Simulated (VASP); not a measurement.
# The band structure of CuTe

CuTe (space group Pmmn, No. 59), a = 3.069 Å, b = 3.980 Å and c = 6.765 Å. These bands were taken from an r²SCAN calculation by VASP (10 × 7 × 5 k-points). Zero is the Fermi level.

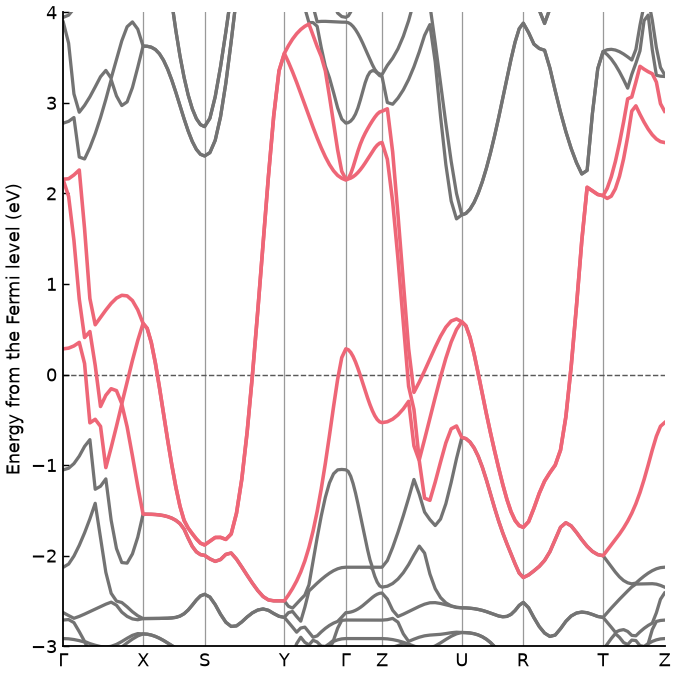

There is no gap: three bands pass through the Fermi level on the path. The lowest of them runs from −2.50 eV at Y to 0.35 eV between Γ and X (about 20 % of the way from Γ). Another, higher up, runs from −1.88 eV at S to 3.55 eV at Y. Spin–orbit coupling is left out; with Te in the crystal it would split and shift some of these bands, gaps included.

Cost of the run (VASP, SCF and bands, r2SCAN, CuTe, 4 atoms, k-mesh 10×7×5, cutoff 400 eV): 3.4 min of wall time on 4 MPI ranks of Intel Xeon Platinum 8375C at 2.90GHz (Ice Lake), shared host.
